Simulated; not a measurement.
# Si with one N guest: a line through a two-coordinate scan

How does the energy of Si with one N guest (9 atoms in the cell) vary with place of N9 along a1, at place of N9 along a2 = 0.250?

Program: an electronic-structure code. Level of theory: DFT PBE, scalar-relativistic, plane waves, PAW. These are calculated values, not measurements.

54 further runs of the same task are left out: 1 that didn't finish, 53 set aside as unsound or not needed.

## (1) The structure to begin with

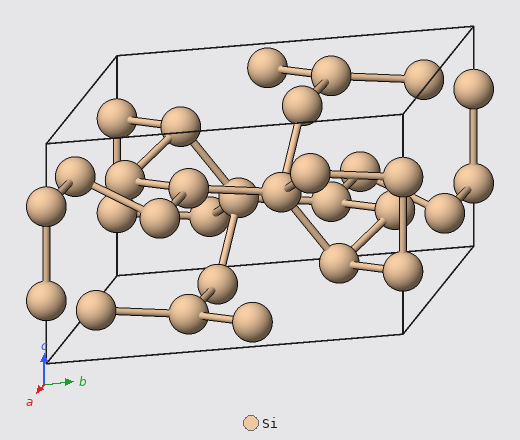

The starting structure, seen slightly off an axis (silicon light orange). The cell drawn here is the conventional one.

Structure file:

```xyz
8
Lattice="4.7218 2.7261 1.8875 -4.7218 2.7261 1.8875 0.0000 -5.4523 1.8875" Properties=species:S:1:pos:R:3 pbc="T T T"
Si   -3.2963   -0.8333    2.3770
Si    3.2963    0.8333    3.2853
Si    0.0000    0.0000    4.0430
Si   -0.9265   -3.2713    3.2853
Si   -2.3698    2.4381    3.2853
Si    0.9265    3.2713    2.3770
Si    0.0000    0.0000    1.6194
Si    2.3698   -2.4381    2.3770
```

It goes back to an entry of the Materials Project, which need not be the stable form.

This cell was relaxed beforehand with the same method: volume 18.22 Å³/atom, gap on the mesh none (metal).

## (2) What is varied

Atoms count from 1 in the order of the input.

A guest moved over a lattice plane through the rigid host; the plane is (0 2 1) of the conventional cell, through Si6.

First coordinate, place of N9 along a1: 12 values from 0.000 to 0.917, periodic. Second coordinate, place of N9 along a2: 12 values from 0.000 to 0.917, periodic.

Nothing else is relaxed (host rigid, guest held in the plane). Points are written as (first, second).

The two vectors of the plane (Å): (4.722, 2.726, -3.775); (-4.722, 2.726, -3.775).

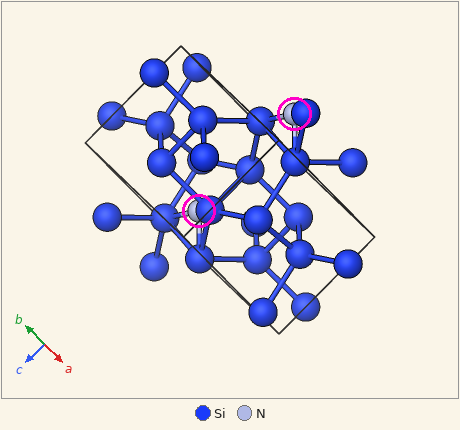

The geometry at (0/12, 3/12) of the map's two axes. Rings mark the moved atoms.

## (3) The run at (0/12, 3/12) of the map's two axes

input.yaml reads:

```yaml
crystal:
  lattice:
    - [4.7218258405, 2.7261474201, 1.8874557466]
    - [-4.7218258405, 2.7261474201, 1.8874557466]
    - [0.0, -5.4522948402, 1.8874557466]
  atoms:
    - { symbol: Si, position: [0.0198044603, 0.7179030939, 0.5216794332] }
    - { symbol: Si, position: [0.9801955397, 0.2820969061, 0.4783205668] }
    - { symbol: Si, position: [0.7140043589, 0.7140043589, 0.7140043589] }
    - { symbol: Si, position: [0.2820969061, 0.4783205668, 0.9801955397] }
    - { symbol: Si, position: [0.4783205668, 0.9801955397, 0.2820969061] }
    - { symbol: Si, position: [0.7179030939, 0.5216794332, 0.0198044603] }
    - { symbol: Si, position: [0.2859956411, 0.2859956411, 0.2859956411] }
    - { symbol: Si, position: [0.5216794332, 0.0198044603, 0.7179030939] }
    - { symbol: "N", position: [0.4679030939, 0.5216794332, -0.2301955397] }
basis:
  ecutwfc: 420
kpoints:
  mp_grid: { grid: [6, 6, 6] }
hamiltonian:
  xc: pbe
  pseudopotentials: { kind: paw, paw: { folder: soft_1 } }
scf:
  occupations: { method: gaussian, width: 0.15 }
output:
  forces: true
  stress: true
  eigenvalues: true
  write_density: true
  write_potential: true
  elf: true
  volumetric_format: npy
```

Started as:

```sh
$ dft run input.yaml --threads 4 --pin off --max-ram 8192MiB --backend cpu --events-out ev --progress --plain --runs-dir out
```

The log of the run (excerpt; [...] marks lines left out):

```text
Warning: RAYON_NUM_THREADS=4 ignored (pool sized by the plan → 4); use --threads N
[...]
Pseudopotentials: kind: paw
Pseudopotential: Si, paw, valence charge 4, recommended cutoff 420 eV (normal), <dir>
Pseudopotential: N, paw, valence charge 5, recommended cutoff 420 eV (normal), <dir>
Functional definition: PBE
[...]
Crystal: 9 atoms, lattice volume = 145.776 Å³
Basis set: ecut = 420 eV, 2875 PW (Γ), exchange–correlation on 80×80×80 points (8 copies of the dense FFT grid, shifted against one another)
Bands: 28, of which v1, the nominal top of the filled ones, is band 19 counted from 1 (18 counted from 0)
Symmetry: 1 space group operations
Space group: P1 (ITA 1), of the structure as read, at distance tolerance 5.3e-5 Å
k-points: 112 of 216 (time reversal used)
[...]
SCF iter   1: F=—  HF=-5466.503907 eV  |F-HF|=—  |Δ(HF+E_count)|=         —  Δρ=4.81e-2  dr2=3.57e0  ethr=3.10e-3  ⟨swp⟩=7.5  Hψ=19352  notcnv=0
[...]
SCF iter   8: F=-5465.617874 eV  HF=-5465.617874 eV  |F-HF|=5.52e-10  |Δ(HF+E_count)|=   1.72e-7  Δρ=4.52e-6  dr2=4.49e-8  ethr=2.70e-10  ⟨swp⟩=17.4  Hψ=27267  notcnv=0
[...]
SCF converged after 8 iterations
Free energy (F): -5465.617874 eV
[...]
E sigma→0 (E₀):  -5465.596745 eV
Entropy (-TS):   -0.042258 eV (-4.695 meV/atom)
Fermi energy:    8.090664 eV
[...]
--- Forces (eV/Å), atoms counted from 1 ---
  atom   1  Si    -0.12532353     0.04642301     0.22998504
  atom   2  Si    -0.23032545    -0.15755802    -0.64444246
  atom   3  Si    -1.06564674     3.06544903     1.51591631
  atom   4  Si    -1.56368198    -0.10155244    -0.42650108
  atom   5  Si    -0.28663354    -0.02888094    -0.03770268
  atom   6  Si     4.57445565    -1.72354872     1.74986208
  atom   7  Si     0.51340995     0.19129516    -0.86406685
  atom   8  Si     0.18149130     0.27225158     0.48216591
[...]
--- Stress (GPa, compression-positive) ---
        9.802535      -2.694779       3.074801
       -2.694778      11.841031       0.416062
        3.074801       0.416062       5.462668
  P = ⅓ Tr σ = 9.0354 GPa (90.354 kbar)
--- Band table (eV; the first three rows and the last of 112) ---
  k-point 0: bands = ["-10.4054", "-3.5978", "-2.5389", "-1.5918", "0.0307", "0.4589", "0.5925", "1.0728", "2.4102", "2.4670", "3.2540", "3.3552", "3.8340", "4.6114", "5.2158", "5.7852", "7.1064", "7.9075", "8.6563", "8.9482", "9.8031", "10.3132", "11.6245", "12.0797", "12.2666", [...]
[...]
```

Run time: 16 s. Hardware: 4 threads of Arm Neoverse V1, shared host; peak memory 0.64 GiB.

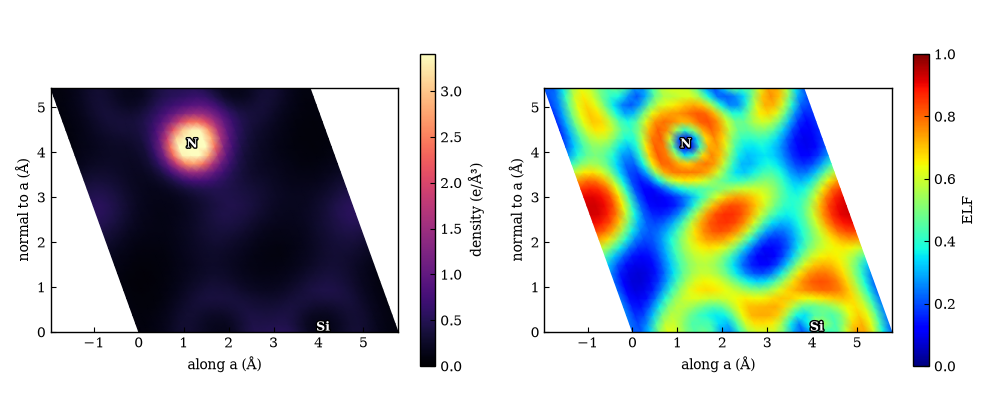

Density (left) and ELF (right) in a lattice plane of the grid's cell (edges 5.77 and 5.77 Å, at 0.522 of the third edge), which holds Si and N. Only atoms in the plane are labelled. Both are smooth fields of the valence electrons: close to the nuclei they are not physical.

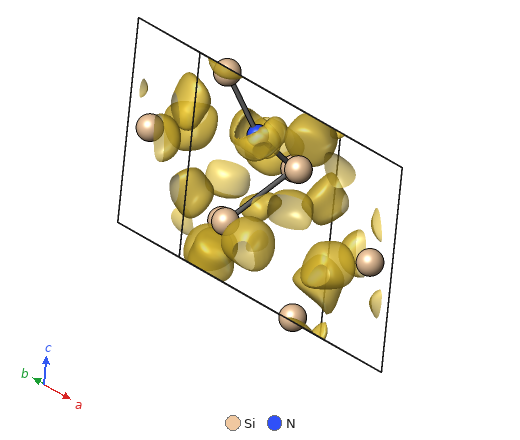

Surface of ELF = 0.80, drawn in one cell.

Outside the cores ELF peaks at 0.95 on the Si–Si line, 1.1 Å from Si; 0.86 on the N–Si line, 0.7 Å from N; 0.85 beside N, off the lines to its neighbours, 0.6 Å from N.

## (4) The run at (1/12, 3/12) of the map's two axes

Changes to input.yaml since step 3:

```diff
@@ -14,3 +14,3 @@
     - { symbol: Si, position: [0.5216794332, 0.0198044603, 0.7179030939] }
-    - { symbol: "N", position: [0.4679030939, 0.5216794332, -0.2301955397] }
+    - { symbol: "N", position: [0.4679030939, 0.4383460998, -0.313528873] }
 basis:
@@ -28,5 +28 @@
   eigenvalues: true
-  write_density: true
-  write_potential: true
-  elf: true
-  volumetric_format: npy
```

Started as:

```sh
$ dft run input.yaml --threads 4 --pin off --max-ram 8192MiB --backend cpu --events-out ev --progress --plain --runs-dir out
```

The log of the run (excerpt; [...] marks lines left out):

```text
Warning: RAYON_NUM_THREADS=4 ignored (pool sized by the plan → 4); use --threads N
[...]
[... 4 set-up lines as earlier in the session ...]
[...]
Crystal: 9 atoms, lattice volume = 145.776 Å³
Basis set: ecut = 420 eV, 2875 PW (Γ), exchange–correlation on 80×80×80 points (8 copies of the dense FFT grid, shifted against one another)
Bands: 28, of which v1, the nominal top of the filled ones, is band 19 counted from 1 (18 counted from 0)
[... 2 set-up lines as earlier in the session ...]
k-points: 112 of 216 (time reversal used)
[...]
SCF iter   1: F=—  HF=-5466.393375 eV  |F-HF|=—  |Δ(HF+E_count)|=         —  Δρ=4.71e-2  dr2=3.25e0  ethr=3.10e-3  ⟨swp⟩=7.5  Hψ=19321  notcnv=0
[...]
SCF converged after 8 iterations
Free energy (F): -5465.594779 eV
[...]
E sigma→0 (E₀):  -5465.574145 eV
Entropy (-TS):   -0.041268 eV (-4.585 meV/atom)
Fermi energy:    8.070091 eV
[...]
--- Forces (eV/Å), atoms counted from 1 ---
  atom   1  Si    -0.00248951    -0.22593678     0.36121253
  atom   2  Si    -0.31290117    -0.24586617    -0.57856990
  atom   3  Si    -1.38285725     3.57424577     3.68406936
  atom   4  Si    -0.67122292    -0.44249133     0.19525364
  atom   5  Si     0.16458462     0.18588114    -0.34113542
  atom   6  Si     1.92528857    -1.66117128     0.68725324
  atom   7  Si     0.60524418    -0.53181503    -1.48557359
  atom   8  Si     0.69624341    -0.13882718     0.28252478
[...]
--- Stress (GPa, compression-positive) ---
        7.181244      -2.786872      -0.040841
       -2.786871      11.356157       1.397013
       -0.040841       1.397013       8.295840
  P = ⅓ Tr σ = 8.9444 GPa (89.444 kbar)
--- Band table (eV; the first three rows and the last of 112) ---
[... band rows left out ...]
[...]
```

It took 12 s on 4 threads of Arm Neoverse V1, shared host; peak memory 0.62 GiB.

## (5) The run at (2/12, 3/12) of the map's two axes

Changes to input.yaml since step 4:

```diff
@@ -14,3 +14,3 @@
     - { symbol: Si, position: [0.5216794332, 0.0198044603, 0.7179030939] }
-    - { symbol: "N", position: [0.4679030939, 0.4383460998, -0.313528873] }
+    - { symbol: "N", position: [0.4679030939, 0.3550127665, -0.3968622063] }
 basis:
```

Started as:

```sh
$ dft run input.yaml --threads 4 --pin off --max-ram 8192MiB --backend cpu --events-out ev --progress --plain --runs-dir out
```

The log of the run (excerpt; [...] marks lines left out):

```text
[...]
SCF converged after 8 iterations
Free energy (F): -5465.326754 eV
[...]
E sigma→0 (E₀):  -5465.303056 eV
Entropy (-TS):   -0.047395 eV (-5.266 meV/atom)
Fermi energy:    7.939538 eV
[...]
--- Forces (eV/Å), atoms counted from 1 ---
  atom   1  Si    -0.00335885    -0.05974301     0.33582480
  atom   2  Si    -0.51153082    -0.34630083    -0.79941874
  atom   3  Si     0.05239481     0.40611397     2.42123602
  atom   4  Si    -0.20483834    -0.31717734     0.28592512
  atom   5  Si     0.55791698     0.37285970    -0.52649638
  atom   6  Si     0.19534194    -0.36966485    -0.06663540
  atom   7  Si    -1.56844488     2.84332852    -5.41776334
  atom   8  Si     0.21116451    -0.31678938    -0.02676345
[...]
--- Stress (GPa, compression-positive) ---
        7.871817      -1.177517       0.855413
       -1.177517       8.983472      -5.028517
        0.855413      -5.028517      11.646736
  P = ⅓ Tr σ = 9.5007 GPa (95.007 kbar)
--- Band table (eV; the first three rows and the last of 112) ---
  k-point 0: bands = ["-10.1937", "-3.4829", "-2.3422", "-1.2649", "-0.5293", "0.2115", "0.8158", "1.0486", "2.4136", "2.6467", "3.0261", "3.5064", "3.9484", "4.7918", "5.4773", "6.2308", "6.8192", "7.5159", "8.5097", "8.9301", "9.7851", "10.9369", "11.2169", "12.1605", "12.2111", [...]
[...]
```

It took 12 s on 4 threads of Arm Neoverse V1, shared host; peak memory 0.62 GiB.

## (6) The run at (3/12, 3/12) of the map's two axes

Changes to input.yaml since step 5:

```diff
@@ -14,3 +14,3 @@
     - { symbol: Si, position: [0.5216794332, 0.0198044603, 0.7179030939] }
-    - { symbol: "N", position: [0.4679030939, 0.3550127665, -0.3968622063] }
+    - { symbol: "N", position: [0.4679030939, 0.2716794332, -0.4801955397] }
 basis:
```

Started as:

```sh
$ dft run input.yaml --threads 4 --pin off --max-ram 8192MiB --backend cpu --events-out ev --progress --plain --runs-dir out
```

The log of the run (excerpt; [...] marks lines left out):

```text
[...]
SCF converged after 8 iterations
Free energy (F): -5464.176296 eV
[...]
E sigma→0 (E₀):  -5464.157498 eV
Entropy (-TS):   -0.037596 eV (-4.177 meV/atom)
Fermi energy:    8.075839 eV
[...]
--- Forces (eV/Å), atoms counted from 1 ---
  atom   1  Si    -0.14974786    -0.04231165     0.02798594
  atom   2  Si    -0.48128786     0.00101850    -0.66826317
  atom   3  Si     0.67574137    -0.12081289     1.41585208
  atom   4  Si     0.10246937    -0.10976572    -0.25992927
  atom   5  Si     1.97561305     0.96798082     0.11026754
  atom   6  Si     0.13542150    -0.30878739     0.59052074
  atom   7  Si   -10.66798434     7.12913638    -8.78298764
  atom   8  Si    -0.15551116    -0.66789400     0.01111072
[...]
--- Stress (GPa, compression-positive) ---
       19.829114      -7.273515       8.412702
       -7.273516      10.638577      -7.320108
        8.412701      -7.320108       9.695018
  P = ⅓ Tr σ = 13.3876 GPa (133.876 kbar)
--- Band table (eV; the first three rows and the last of 112) ---
  k-point 0: bands = ["-10.5765", "-3.6654", "-2.2824", "-1.4866", "-0.0586", "0.2949", "0.6242", "1.0043", "2.3887", "2.5320", "2.9805", "3.4636", "3.8001", "4.8184", "5.1588", "5.6760", "7.1986", "8.1307", "8.3884", "9.1287", "9.8454", "10.1927", "11.5115", "12.0060", "12.2857", [...]
[...]
```

Run time: 13 s. Hardware: 4 threads of Arm Neoverse V1, shared host; peak memory 0.62 GiB.

## (7) Grid point (4/12, 3/12) of the map's two axes

Changes to input.yaml since step 6:

```diff
@@ -14,3 +14,3 @@
     - { symbol: Si, position: [0.5216794332, 0.0198044603, 0.7179030939] }
-    - { symbol: "N", position: [0.4679030939, 0.2716794332, -0.4801955397] }
+    - { symbol: "N", position: [0.4679030939, 0.1883460998, -0.563528873] }
 basis:
@@ -28 +28,5 @@
   eigenvalues: true
+  write_density: true
+  write_potential: true
+  elf: true
+  volumetric_format: npy
```

Started as:

```sh
$ dft run input.yaml --threads 4 --pin off --max-ram 8192MiB --backend cpu --events-out ev --progress --plain --runs-dir out
```

The log of the run (excerpt; [...] marks lines left out):

```text
[...]
SCF converged after 9 iterations
Free energy (F): -5459.317299 eV
[...]
E sigma→0 (E₀):  -5459.298943 eV
Entropy (-TS):   -0.036713 eV (-4.079 meV/atom)
Fermi energy:    8.021103 eV
[...]
--- Forces (eV/Å), atoms counted from 1 ---
  atom   1  Si    -0.06900739    -0.04921412    -0.07218539
  atom   2  Si     0.63217675     0.57114638     0.02379605
  atom   3  Si    -0.67046995     0.54349959     1.18728933
  atom   4  Si    -0.06696861     0.06093843    -0.13348948
  atom   5  Si    34.78588488    10.42871056   -20.12195819
  atom   6  Si     0.06898316    -0.23871882     0.45966011
  atom   7  Si   -10.00905277     2.38337053    -1.89427979
  atom   8  Si    -0.05802437    -1.68358923     0.77849273
[...]
--- Stress (GPa, compression-positive) ---
       59.900273       6.165756     -21.489764
        6.165758       8.527102      -8.225650
      -21.489758      -8.225646      17.751047
  P = ⅓ Tr σ = 28.7261 GPa (287.261 kbar)
--- Band table (eV; the first three rows and the last of 112) ---
  k-point 0: bands = ["-11.4516", "-3.8628", "-2.8471", "-0.9363", "-0.1598", "0.2452", "0.5909", "0.8688", "2.0827", "2.2545", "2.8423", "3.2590", "3.9745", "4.2963", "5.1298", "5.5167", "6.9121", "7.6371", "8.5898", "9.3804", "9.9337", "10.1085", "11.5260", "12.1859", "12.3733", [...]
[...]
```

Run time: 17 s. Hardware: 4 threads of Arm Neoverse V1, shared host; peak memory 0.64 GiB.

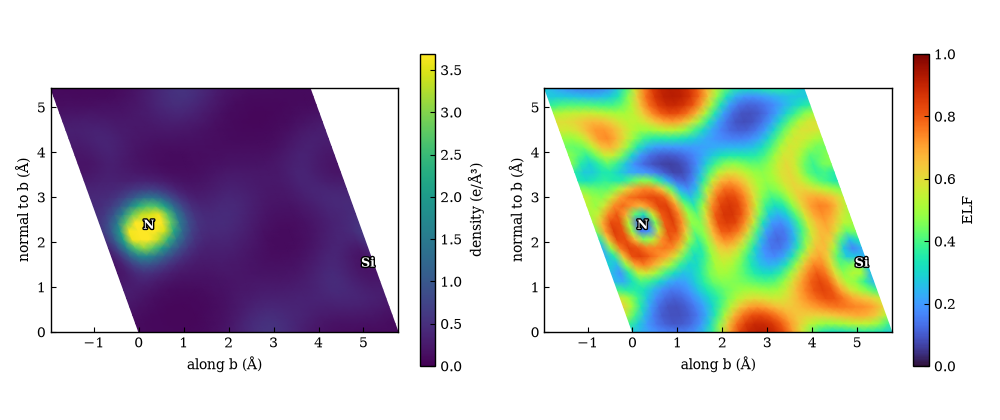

Density (left) and ELF (right) in a lattice plane of the grid's cell (edges 5.77 and 5.77 Å, at 0.468 of the third edge), which holds Si and N. Only atoms in the plane are labelled; the density scale stops at 3.69 e/Å³. Both are smooth fields of the valence electrons: close to the nuclei they are not physical.

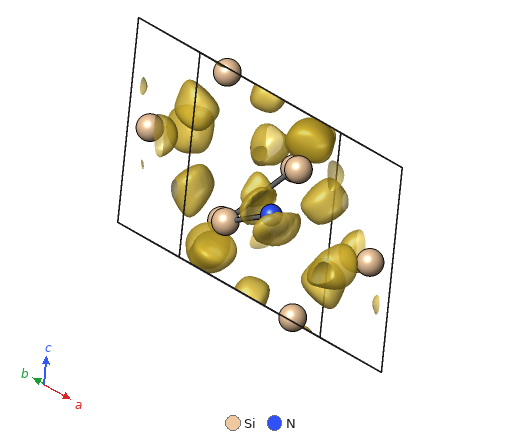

Surface of ELF = 0.83, drawn in one cell.

The highest ELF values outside the cores: 0.95 on the Si–Si line, 1.2 Å from Si; 0.89 beside N, off the lines to its neighbours, 0.6 Å from N.

## (8) Changing settings: mp_grid.grid [5, 5, 5], scf.algorithm direct_min

Changes to input.yaml since step 7:

```diff
@@ -18,3 +18,3 @@
 kpoints:
-  mp_grid: { grid: [6, 6, 6] }
+  mp_grid: { grid: [5, 5, 5] }
 hamiltonian:
@@ -24,9 +24,6 @@
   occupations: { method: gaussian, width: 0.15 }
+  algorithm: direct_min
 output:
   forces: true
+  eigenvalues: true
   stress: true
-  eigenvalues: true
-  write_density: true
-  write_potential: true
-  elf: true
-  volumetric_format: npy
```

Started as:

```sh
$ dft run input.yaml --threads 4 --pin off --max-ram 8192MiB --backend cpu --events-out ev --progress --plain --runs-dir out
```

The log of the run (excerpt; [...] marks lines left out):

```text
Warning: RAYON_NUM_THREADS=4 ignored (pool sized by the plan → 4); use --threads N
[...]
[... 4 set-up lines as earlier in the session ...]
[...]
Crystal: 9 atoms, lattice volume = 145.776 Å³
Basis set: ecut = 420 eV, 2875 PW (Γ), exchange–correlation on 80×80×80 points (8 copies of the dense FFT grid, shifted against one another)
Bands: 28, of which v1, the nominal top of the filled ones, is band 19 counted from 1 (18 counted from 0)
[... 2 set-up lines as earlier in the session ...]
k-points: 63 of 125 (time reversal used)
[...]
SCF iter   1: F=—  HF=-5462.701579 eV  |F-HF|=—  |Δ(HF+E_count)|=         —  Δρ=9.20e-2  dr2=1.11e1  ethr=3.01e-2  ⟨swp⟩=2.1  Hψ=10415  notcnv=0
[...]
Free energy (F): -5459.318986 eV
[...]
E sigma→0 (E₀):  -5459.302373 eV
Entropy (-TS):   -0.033226 eV (-3.692 meV/atom)
Fermi energy:    8.013053 eV
[...]
--- Forces (eV/Å), atoms counted from 1 ---
  atom   1  Si    -0.06961626    -0.05516767    -0.07102530
  atom   2  Si     0.62967667     0.58943855     0.01372142
  atom   3  Si    -0.67217697     0.55345970     1.21496952
  atom   4  Si    -0.04978520     0.04965494    -0.12986571
  atom   5  Si    34.76317036    10.42646421   -20.10872216
  atom   6  Si     0.06446096    -0.23969227     0.45665286
  atom   7  Si   -10.00918098     2.38383781    -1.92886048
  atom   8  Si    -0.05700429    -1.67284155     0.78976598
[...]
--- Stress (GPa, compression-positive) ---
       59.784471       6.210823     -21.502877
        6.210825       8.504795      -8.185990
      -21.502872      -8.185987      17.802676
  P = ⅓ Tr σ = 28.6973 GPa (286.973 kbar)
--- Band table (eV; the first three rows and the last of 63) ---
[... band rows left out ...]
[...]
```

It took 23 s on 4 threads of Arm Neoverse V1, shared host; peak memory 0.69 GiB.

| run | ending | energy change | pressure (GPa) | gap (eV) | force (eV/Å) | cycles | time |
| --- | --- | --- | --- | --- | --- | --- | --- |
| step 7 | converged | 0 | 28.7 | 0.00 | 41.52 | 9 | 17 s |
| variant | converged | -0.2 meV/atom | 28.7 | 0.00 | 41.49 | 8 | 23 s |

Changing the k-point mesh and solver moves the energy by -0.2 meV/atom, and the largest force goes from 41.52 to 41.49 eV/Å. Sampling errors of the energy have no fixed sign.

## (9) The run at (9/12, 3/12) of the map's two axes

Changes to input.yaml since step 7:

```diff
@@ -14,3 +14,3 @@
     - { symbol: Si, position: [0.5216794332, 0.0198044603, 0.7179030939] }
-    - { symbol: "N", position: [0.4679030939, 0.1883460998, -0.563528873] }
+    - { symbol: "N", position: [0.4679030939, -0.2283205668, -0.9801955397] }
 basis:
```

Started as:

```sh
$ dft run input.yaml --threads 4 --pin off --max-ram 8192MiB --backend cpu --events-out ev --progress --plain --runs-dir out
```

The log of the run (excerpt; [...] marks lines left out):

```text
Warning: RAYON_NUM_THREADS=4 ignored (pool sized by the plan → 4); use --threads N
[...]
[... 4 set-up lines as earlier in the session ...]
[...]
Crystal: 9 atoms, lattice volume = 145.776 Å³
Basis set: ecut = 420 eV, 2875 PW (Γ), exchange–correlation on 80×80×80 points (8 copies of the dense FFT grid, shifted against one another)
Bands: 28, of which v1, the nominal top of the filled ones, is band 19 counted from 1 (18 counted from 0)
[... 2 set-up lines as earlier in the session ...]
k-points: 112 of 216 (time reversal used)
[...]
SCF iter   1: F=—  HF=-5466.995027 eV  |F-HF|=—  |Δ(HF+E_count)|=         —  Δρ=5.92e-2  dr2=5.14e0  ethr=3.10e-3  ⟨swp⟩=7.6  Hψ=19515  notcnv=0
[...]
SCF converged after 8 iterations
Free energy (F): -5465.595432 eV
[...]
E sigma→0 (E₀):  -5465.576232 eV
Entropy (-TS):   -0.038401 eV (-4.267 meV/atom)
Fermi energy:    7.858502 eV
[...]
--- Forces (eV/Å), atoms counted from 1 ---
  atom   1  Si    -0.14313166     0.16819936    -0.00662102
  atom   2  Si    -0.00427368    -0.24666191     0.27410682
  atom   3  Si     0.12914014     0.35612094     0.12353747
  atom   4  Si     3.02147080    -4.41889039    -6.32094130
  atom   5  Si    -4.82282781    -2.42804529     5.82027168
  atom   6  Si     1.18252526     0.32682352     0.23781164
  atom   7  Si    -0.21116548    -0.00621550     0.06596385
  atom   8  Si     0.34391073     0.03972295    -0.41558580
[...]
--- Stress (GPa, compression-positive) ---
       10.940066       0.317370      -9.463611
        0.317370      10.475093       1.910256
       -9.463610       1.910257      17.327615
  P = ⅓ Tr σ = 12.9143 GPa (129.143 kbar)
--- Band table (eV; the first three rows and the last of 112) ---
[... band rows left out ...]
[...]
```

It took 17 s on 4 threads of Arm Neoverse V1, shared host; peak memory 0.64 GiB.

[end of part 1 of 2]
